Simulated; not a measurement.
**GdIn₃: single-point calculation**

The run: single-point calculation of GdIn₃ (4 atoms in the cell). Method and program: DFT, PBE, all-electron LAPW, scalar-relativistic, no spin polarisation.

The structure derives from a Materials Project entry. It belongs to a series of runs on one base structure; here: no spin polarisation, LAPW. Figures and captions count atoms from 1; the log counts them from 0 in places.

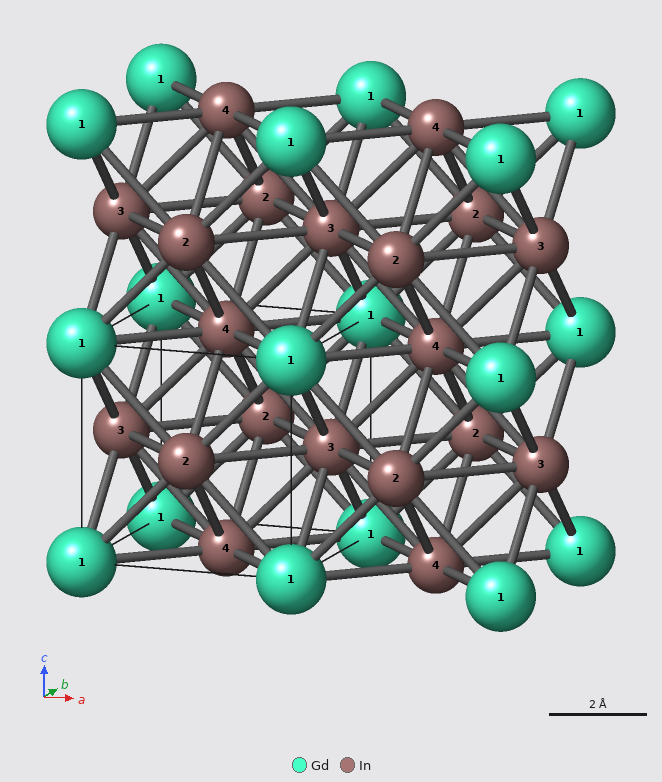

**Figure 1.** The input geometry (ball-and-stick view of the cell of the calculation, repeated 2 × 1 × 2, seen slightly off an axis; atoms are numbered from 1 in the order of the input). An atom can appear more than once, as a periodic image.

### Input
```yaml
crystal:
  lattice:
    - [4.63934027, 0.0, 0.0]
    - [0.0, 4.63934027, 0.0]
    - [0.0, 0.0, 4.63934027]
  atoms:
    - { symbol: Gd, position: [0.0, 0.0, 0.0] }
    - { symbol: In, position: [0.5, 0.0, 0.5] }
    - { symbol: In, position: [0.0, 0.5, 0.5] }
    - { symbol: In, position: [0.5, 0.5, 0.0] }
kpoints:
  mp_grid: { grid: [6, 6, 6] }
scf:
  occupations: { method: fermi_dirac, width: 0.05 }
hamiltonian:
  xc: pbe
  pseudopotentials: { kind: all_electron, lapw: { basis_error: 0.001 } }
output:
  forces: true
  stress: true
  eigenvalues: false
  populations: true
  dos: { projected: true, de: 0.1, e_range: [-8, 5] }
```

Hardware: 2 threads of AMD EPYC (Zen 5), 16 GiB of memory available, shared host.

Command:
```bash
dft run input.yaml --threads 2 --pin off --max-ram 6144MiB --backend cpu --events-out ev --progress --plain --runs-dir out
```

### The program's output
```
settings of this run that can trade accuracy for cost: output.eigenvalues: false. Do not mix this run's numbers with those of runs without the same settings; the input reference describes each key
Gd: projections on atomic orbitals take those of the free atom 1s2 2s2 2p6 3s2 3p6 3d10 4s2 4p6 4d10 4f7 5s2 5p6 5d1 6s2, of charge +0.00 (hamiltonian.pseudopotentials.projection_atoms)
In: projections on atomic orbitals take those of the free atom 1s2 2s2 2p6 3s2 3p6 3d10 4s2 4p6 4d10 5s2 5p1, of charge +0.00 (hamiltonian.pseudopotentials.projection_atoms)
LAPW: plane waves up to 6.955 Å⁻¹, error target 1.0e-3 eV per atom; small_component_spin mean_spin; In in spheres of 1.607 Å, 21 of its electrons in bands, Dirac shells []; Gd in spheres of 1.674 Å, 34 of its electrons in bands, Dirac shells [] (how accurate: hamiltonian.pseudopotentials.lapw.basis_error, Limitations)
Engine: dft, x86_64-unknown-linux-gnu
Pseudopotentials: kind: all_electron
Pseudopotential: Gd, LAPW, valence charge 34, lapw/all_electron/scalar/gaussian/Gd, Koelling and Harmon's equation, gaussian nucleus
Pseudopotential: In, LAPW, valence charge 21, lapw/all_electron/scalar/gaussian/In, Koelling and Harmon's equation, gaussian nucleus
Functional definition: PBE
  parameter kappa = 0.804
  parameter beta = 0.06672455060314922
  exchange = pbe_x(kappa = kappa, mu = beta*pi^2/3)
  correlation = pbe_c(beta = beta)
Crystal: 4 atoms, lattice volume = 99.855 Å³
Basis set: ecut = 184.28234732608107 eV, 587 PW (Γ), exchange–correlation at level 2
Bands: 59, of which v1, the nominal top of the filled ones, is band 49 counted from 1 (48 counted from 0)
Symmetry: 48 space group operations
Space group: Pm-3m (ITA 221), of the structure as read, at distance tolerance 4.6e-5 Å
k-points: 20 of 216
Non-local potential: Gd, projectors of the file, none
Non-local potential: In, projectors of the file, none
Initial density: superposition of atomic densities (chi_scale 0.1, normalization cell, long waves kept (reshape's long-wave potential 0.00 eV rms))
Initial wavefunctions: plane waves of lowest kinetic energy (no species holds an atomic orbital)
Functional: x = pbe(κ = 0.804, μ = 0.2195149727645171), c = pbe(β = 0.06672455060314922)
iter 1 solved again at ethr=4.72e-2 eV; its pass at ethr=1.00e-1 eV (dr2=4.58e1 eV) is discarded
SCF iter   1: F=—  HF=-786835.779514 eV  |F-HF|=—  |Δ(HF+E_count)|=         —  Δρ=1.18e-1  dr2=4.58e1  ethr=4.72e-2  ⟨swp⟩=2.0  Hψ=6829  notcnv=0
preconditioner: auto → Kerker (q_TF=auto, 2.715 Å⁻¹)  [metal: Δε(μ)=0.087 eV  Ē_g=12.602 eV  σ=0.050 eV  W_gap=0.39  n_scr=32 (ndim 8)  ℏωp=27.6 eV  f_vac=0.000  D(μ)=10.52/eV (n_scr^D=146)]
SCF iter   2: F=—  HF=-787288.615922 eV  |F-HF|=—  |Δ(HF+E_count)|=    4.53e2  Δρ=2.33e-1  dr2=1.75e2  ethr=4.72e-2  ⟨swp⟩=3.7  Hψ=3497  notcnv=0  defer=1  recentre
preconditioner: auto → Resta (q_TF=auto, 2.715 Å⁻¹)  ε∞=3.2  [insulator: Δε(μ)=0.216 eV  Ē_g=18.731 eV  σ=0.050 eV  W_gap=0.67  n_scr=32 (ndim 8)  ℏωp=28.1 eV  f_vac=0.000  D(μ)=1.54/eV (n_scr^D=6)  ε∞_Penn≈3.2]
SCF iter   3: F=—  HF=-786921.939782 eV  |F-HF|=—  |Δ(HF+E_count)|=    3.67e2  Δρ=1.71e-1  dr2=9.21e1  ethr=4.72e-2  ⟨swp⟩=3.0  Hψ=3564  notcnv=0
SCF iter   4: F=—  HF=-786844.923552 eV  |F-HF|=—  |Δ(HF+E_count)|=    7.70e1  Δρ=1.35e-1  dr2=5.63e1  ethr=4.72e-2  ⟨swp⟩=3.0  Hψ=3211  notcnv=0
SCF iter   5: F=—  HF=-786855.370417 eV  |F-HF|=—  |Δ(HF+E_count)|=    1.04e1  Δρ=1.34e-1  dr2=5.68e1  ethr=4.72e-2  ⟨swp⟩=2.0  Hψ=2980  notcnv=0
SCF iter   6: F=—  HF=-786839.357566 eV  |F-HF|=—  |Δ(HF+E_count)|=    1.60e1  Δρ=1.28e-1  dr2=5.15e1  ethr=4.72e-2  ⟨swp⟩=2.0  Hψ=2750  notcnv=0
iter 7 solved again at ethr=3.42e-3 eV; its pass at ethr=4.72e-2 eV (dr2=3.32e0 eV) is discarded
SCF iter   7: F=—  HF=-786826.178939 eV  |F-HF|=—  |Δ(HF+E_count)|=    1.32e1  Δρ=3.16e-2  dr2=3.32e0  ethr=3.42e-3  ⟨swp⟩=2.0  Hψ=5258  notcnv=0
SCF iter   8: F=—  HF=-786826.279440 eV  |F-HF|=—  |Δ(HF+E_count)|=         —  Δρ=3.44e-2  dr2=3.81e0  ethr=3.42e-3  ⟨swp⟩=2.0  Hψ=3056  notcnv=0
the basis was enlarged: its passes take 771.5 KiB over the memory plan, 2 of 2 planned eigensolver slots
SCF iter   9: F=—  HF=-786827.105006 eV  |F-HF|=—  |Δ(HF+E_count)|=   8.26e-1  Δρ=4.07e-2  dr2=4.96e0  ethr=3.42e-3  ⟨swp⟩=2.0  Hψ=3216  notcnv=0
SCF iter  10: F=—  HF=-786825.897410 eV  |F-HF|=—  |Δ(HF+E_count)|=    1.21e0  Δρ=1.94e-2  dr2=1.19e0  ethr=3.42e-3  ⟨swp⟩=2.0  Hψ=3257  notcnv=0
SCF iter  11: F=—  HF=-786825.825689 eV  |F-HF|=—  |Δ(HF+E_count)|=   7.17e-2  Δρ=1.51e-2  dr2=7.17e-1  ethr=1.22e-3  ⟨swp⟩=2.0  Hψ=3374  notcnv=0
SCF iter  12: F=—  HF=-786825.717560 eV  |F-HF|=—  |Δ(HF+E_count)|=   1.08e-1  Δρ=5.73e-3  dr2=9.92e-2  ethr=7.39e-4  ⟨swp⟩=2.0  Hψ=3201  notcnv=0
SCF iter  13: F=—  HF=-786825.699223 eV  |F-HF|=—  |Δ(HF+E_count)|=   1.83e-2  Δρ=1.68e-3  dr2=8.00e-3  ethr=1.02e-4  ⟨swp⟩=2.0  Hψ=3579  notcnv=0
SCF iter  14: F=—  HF=-786825.692428 eV  |F-HF|=—  |Δ(HF+E_count)|=   6.80e-3  Δρ=1.88e-3  dr2=1.15e-2  ethr=8.24e-6  ⟨swp⟩=3.0  Hψ=3571  notcnv=0
SCF iter  15: F=—  HF=-786825.695964 eV  |F-HF|=—  |Δ(HF+E_count)|=   3.54e-3  Δρ=1.73e-3  dr2=9.70e-3  ethr=8.24e-6  ⟨swp⟩=2.0  Hψ=3537  notcnv=0
SCF iter  16: F=—  HF=-786825.694755 eV  |F-HF|=—  |Δ(HF+E_count)|=   1.21e-3  Δρ=3.52e-4  dr2=3.85e-4  ethr=8.24e-6  ⟨swp⟩=2.0  Hψ=3484  notcnv=0
SCF iter  17: F=—  HF=-786825.694700 eV  |F-HF|=—  |Δ(HF+E_count)|=   5.57e-5  Δρ=1.61e-4  dr2=3.85e-5  ethr=3.97e-7  ⟨swp⟩=2.0  Hψ=3539  notcnv=0
SCF iter  18: F=—  HF=-786825.694692 eV  |F-HF|=—  |Δ(HF+E_count)|=   7.93e-6  Δρ=6.54e-5  dr2=9.94e-6  ethr=3.97e-8  ⟨swp⟩=2.0  Hψ=3539  notcnv=0
SCF iter  19: F=—  HF=-786825.694702 eV  |F-HF|=—  |Δ(HF+E_count)|=   9.86e-6  Δρ=2.74e-5  dr2=1.23e-6  ethr=1.02e-8  ⟨swp⟩=2.0  Hψ=3539  notcnv=0
SCF iter  20: F=—  HF=-786825.694703 eV  |F-HF|=—  |Δ(HF+E_count)|=   1.55e-6  Δρ=3.36e-5  dr2=3.35e-6  ethr=1.27e-9  ⟨swp⟩=2.0  Hψ=3539  notcnv=0  recentre
SCF iter  21: F=—  HF=-786825.694702 eV  |F-HF|=—  |Δ(HF+E_count)|=   7.81e-7  Δρ=7.31e-6  dr2=1.32e-7  ethr=1.27e-9  ⟨swp⟩=2.0  Hψ=3539  notcnv=0
iter 22 did not close the SCF: its close was put off for a basis of augmented plane waves that was refined there (scf_convergence_deferred on its scf_iter line)
SCF iter  22: F=-786825.694702 eV  HF=-786825.694702 eV  |F-HF|=6.87e-9  |Δ(HF+E_count)|=   1.85e-8  Δρ=1.14e-6  dr2=1.77e-9  ethr=1.36e-10  ⟨swp⟩=2.0  Hψ=3539  notcnv=0
SCF iter  23: F=—  HF=-786825.695076 eV  |F-HF|=—  |Δ(HF+E_count)|=         —  Δρ=7.49e-7  dr2=1.26e-9  ethr=9.94e-12 (applied; sched 1.82e-12)  ⟨swp⟩=2.0  Hψ=3539  notcnv=0
the basis was enlarged: its passes take 1.4 MiB over the memory plan, 2 of 2 planned eigensolver slots
SCF iter  24: F=—  HF=-786825.695077 eV  |F-HF|=—  |Δ(HF+E_count)|=   1.80e-6  Δρ=1.31e-6  dr2=5.58e-9  ethr=1.00e-11 (applied; sched 1.30e-12)  ⟨swp⟩=2.8  Hψ=3559  notcnv=0
SCF iter  25: F=-786825.695078 eV  HF=-786825.695078 eV  |F-HF|=1.86e-8  |Δ(HF+E_count)|=   3.13e-7  Δρ=7.75e-7  dr2=1.40e-9  ethr=9.94e-12 (applied; sched 1.30e-12)  ⟨swp⟩=2.0  Hψ=3539  notcnv=0
SCF 1 converged in 25 iterations: F = -786825.695078 eV  dr2 = 1.40e-9
```

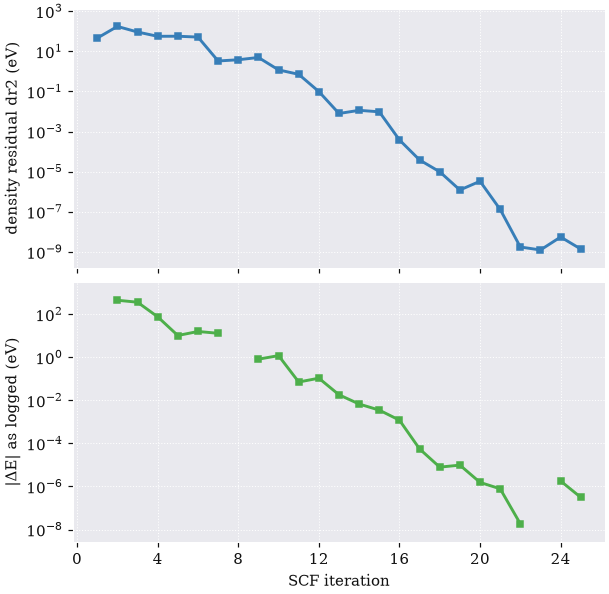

**Figure 2.** Convergence of the self-consistent field: density residual dr2 and size of the energy change against the SCF iteration. The residual falls unevenly and jumps up by a factor of two or more 3 times on the way down.

```
SCF converged after 25 iterations
Free energy (F): -786825.695078 eV
Harris-Foulkes:  -786825.695078 eV  (|F-HF|=1.86e-8)
Internal energy: -786825.441919 eV  (E = F + TS)
E sigma→0 (E₀):  -786825.568498 eV
Entropy (-TS):   -0.253159 eV (-63.290 meV/atom)
Fermi energy:    15.311975 eV
--- Per-component energies (eV) ---
  E_band       = -4187.917452
  E_kinetic    = 837326.113328
  E_xc         = -19860.605135
  E_electrostatic = -1604290.950112  (all electrons and nuclei)
  E_smearing   = -0.253159  (= −TS)
  E_closure    = 0.000000  (closes the sum)
  E_atoms      = -786809.457298  (free atoms, spherical and without spin; not in F)
  Σ components = -786825.695078   (vs F -786825.695078, Δ=0.00e0)
  Basis errors (estimates in eV, not in F): energy 2.4e-4 per atom: plane waves 2.0e-4 (1.0e-4 summed), levels above the bands 1.8e-40, relativity 5.0e-8, radial functions 3.8e-5, core shells 2.8e-8; eigenvalues (radial functions only) 1.1e-6; not estimated: angular momenta, meshes, grids; target (lapw.basis_error) 1.0e-3; muffin-tin radii In 1.607 Å, Gd 1.674 Å
--- Forces (eV/Å), atoms counted from 1 ---
  atom   1  Gd    -0.00000000     0.00000000     0.00000000
  atom   2  In     0.00000000    -0.00000000     0.00000000
  atom   3  In     0.00000000    -0.00000000     0.00000000
  atom   4  In     0.00000000    -0.00000000     0.00000000
  max |Σ_I F_I| component: 7.30e-30 eV/Å
--- Stress (GPa, compression-positive) ---
        0.957959       0.000000       0.000000
        0.000000       0.957959       0.000000
        0.000000       0.000000       0.957959
  P = ⅓ Tr σ = 0.9580 GPa (9.580 kbar)
--- Band table (eV; the first three rows and the last of 20) ---
  k-point 0: bands = ["-251.3694", "-251.3694", "-251.3694", "-122.9912", "-122.9912", "-122.9730", "-122.9730", "-122.9730", "-99.8980", "-99.8974", "-99.8974", "-58.3982", "-58.3982", "-58.3982", "-58.3643", "-58.3643", "-58.3643", "-58.3640", "-58.3640", "-58.3640", "-26.7297", "-4.8043", "-4.8043", "-4.8043", "0.7385", "0.7385", "0.7385", "0.7401", "0.9196", "0.9196", "1.0556", "1.0556", "1.0556", "1.1468", "1.1468", "1.2917", "1.3164", "1.3164", "1.3164", "6.4139", "12.7455", "12.7455", "14.0740", "14.0740", "14.0740", "15.1033", "15.1033", "15.1033", "15.4320", "15.5023", "15.5023", "15.5023", "18.3476", "18.3476", "18.3476", "18.5238", "19.6912", "19.6912", "19.6912"]
  k-point 1: bands = ["-251.3694", "-251.3694", "-251.3694", "-122.9912", "-122.9912", "-122.9730", "-122.9730", "-122.9730", "-99.8980", "-99.8975", "-99.8974", "-58.3981", "-58.3981", "-58.3981", "-58.3644", "-58.3643", "-58.3643", "-58.3640", "-58.3640", "-58.3640", "-26.7295", "-4.8222", "-4.8062", "-4.8062", "0.7460", "0.7681", "0.7736", "0.7736", "0.9286", "0.9436", "1.0481", "1.0627", "1.0627", "1.1278", "1.1474", "1.2731", "1.2757", "1.2757", "1.3164", "6.6447", "11.5611", "12.9039", "14.1321", "14.1321", "14.8622", "15.0942", "15.1064", "15.1064", "15.4312", "15.4733", "15.4733", "15.6133", "17.6804", "17.7775", "17.7775", "18.3691", "19.1429", "20.0546", "20.6715"]
  k-point 2: bands = ["-251.3694", "-251.3694", "-251.3694", "-122.9912", "-122.9912", "-122.9730", "-122.9730", "-122.9730", "-99.8979", "-99.8976", "-99.8974", "-58.3980", "-58.3980", "-58.3979", "-58.3646", "-58.3643", "-58.3643", "-58.3641", "-58.3641", "-58.3640", "-26.7289", "-4.8575", "-4.8100", "-4.8100", "0.7622", "0.8377", "0.8702", "0.8702", "0.9480", "1.0036", "1.0320", "1.0733", "1.0733", "1.0744", "1.1470", "1.1716", "1.1716", "1.2252", "1.3165", "7.3122", "9.9353", "13.3591", "14.2318", "14.2318", "15.0297", "15.1139", "15.1139", "15.2600", "15.3895", "15.3895", "15.4295", "16.1189", "16.4466", "17.4141", "17.4141", "18.4136", "19.6265", "19.7108", "20.5367"]
  k-point 19: bands = ["-251.3694", "-251.3694", "-251.3694", "-122.9912", "-122.9912", "-122.9730", "-122.9730", "-122.9730", "-99.8976", "-99.8976", "-99.8976", "-58.4031", "-58.3952", "-58.3952", "-58.3670", "-58.3670", "-58.3670", "-58.3617", "-58.3617", "-58.3617", "-26.7271", "-4.8437", "-4.8437", "-4.8437", "0.8546", "0.8549", "0.8549", "0.8549", "0.9249", "0.9249", "0.9249", "1.0863", "1.0863", "1.0863", "1.1071", "1.1071", "1.2862", "1.2862", "1.2862", "10.6332", "10.6332", "10.6332", "11.8769", "13.5534", "13.5534", "13.5534", "15.1814", "15.1814", "15.1814", "15.3501", "15.3501", "15.3501", "15.4955", "17.9527", "19.5369", "19.5369", "20.9134", "20.9134", "20.9134"]
--- Löwdin populations: 4 sites ---
  site symbol       q [e]
     0     Gd     63.7504
     1     In     49.0637
     2     In     49.0637
     3     In     49.0637
  spilling = 0.000278 (of n_electrons = 211.000000)
settings of this run that can trade accuracy for cost: output.eigenvalues: false. Do not mix this run's numbers with those of runs without the same settings; the input reference describes each key
```

### File populations.tsv
```
# site	symbol	l	j	q
# orbitals = lowdin
# n_electrons = 211.000000
# spilling = 0.000278
# projection_atom_Gd: 1s2 2s2 2p6 3s2 3p6 3d10 4s2 4p6 4d10 4f7 5s2 5p6 5d1 6s2
# projection_atom_In: 1s2 2s2 2p6 3s2 3p6 3d10 4s2 4p6 4d10 5s2 5p1
0	Gd	0_1S	-	1.999999
0	Gd	0_2S	-	1.999965
0	Gd	0_3S	-	1.999532
0	Gd	0_4S	-	1.995098
0	Gd	0_5S	-	1.931543
0	Gd	0_6S	-	0.320043
0	Gd	1_2P	-	6.000000
0	Gd	1_3P	-	5.999996
0	Gd	1_4P	-	5.999756
0	Gd	1_5P	-	5.953836
0	Gd	2_3D	-	10.000000
0	Gd	2_4D	-	9.999917
0	Gd	2_5D	-	1.959440
0	Gd	3_4F	-	7.591286
1	In	0_1S	-	1.999998
1	In	0_2S	-	1.999908
1	In	0_3S	-	1.998593
1	In	0_4S	-	1.980686
1	In	0_5S	-	1.162830
1	In	1_2P	-	6.000000
1	In	1_3P	-	5.999928
1	In	1_4P	-	5.991347
1	In	1_5P	-	1.952962
1	In	2_3D	-	9.999998
1	In	2_4D	-	9.977422
2	In	0_1S	-	1.999998
2	In	0_2S	-	1.999908
2	In	0_3S	-	1.998593
2	In	0_4S	-	1.980686
2	In	0_5S	-	1.162830
2	In	1_2P	-	6.000000
2	In	1_3P	-	5.999928
2	In	1_4P	-	5.991347
2	In	1_5P	-	1.952962
2	In	2_3D	-	9.999998
2	In	2_4D	-	9.977422
3	In	0_1S	-	1.999998
3	In	0_2S	-	1.999908
3	In	0_3S	-	1.998593
3	In	0_4S	-	1.980686
3	In	0_5S	-	1.162830
3	In	1_2P	-	6.000000
3	In	1_3P	-	5.999928
3	In	1_4P	-	5.991347
3	In	1_5P	-	1.952962
3	In	2_3D	-	9.999998
3	In	2_4D	-	9.977422
```

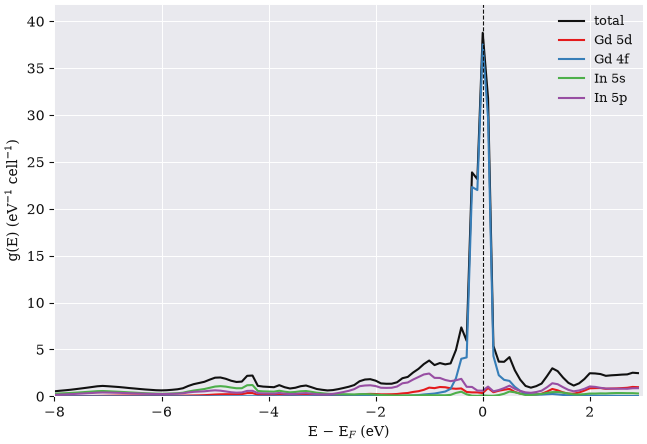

**Figure 3.** Density of states (projected on atomic shells), with energies from the Fermi level. There are states at the Fermi level: a metal at this level of theory.

### Key numbers

- outcome: converged
- space group (tolerance 0.01 Å): Pm-3m (221)
- electrons in bands (core shells apart): 97
- free energy: −786825.6951 eV
- Fermi energy: 15.312 eV
- pressure: 0.96 GPa
- electronic character: metal
- largest force (length of the vector): under 0.001 eV/Å
- wall time: 7.6 s (CPU time 15 s)
- peak memory: 0.5 GiB

The f shell of Gd is treated without spin polarisation, U or localised f states, so volume, moduli and energies can differ much from those of the real material.
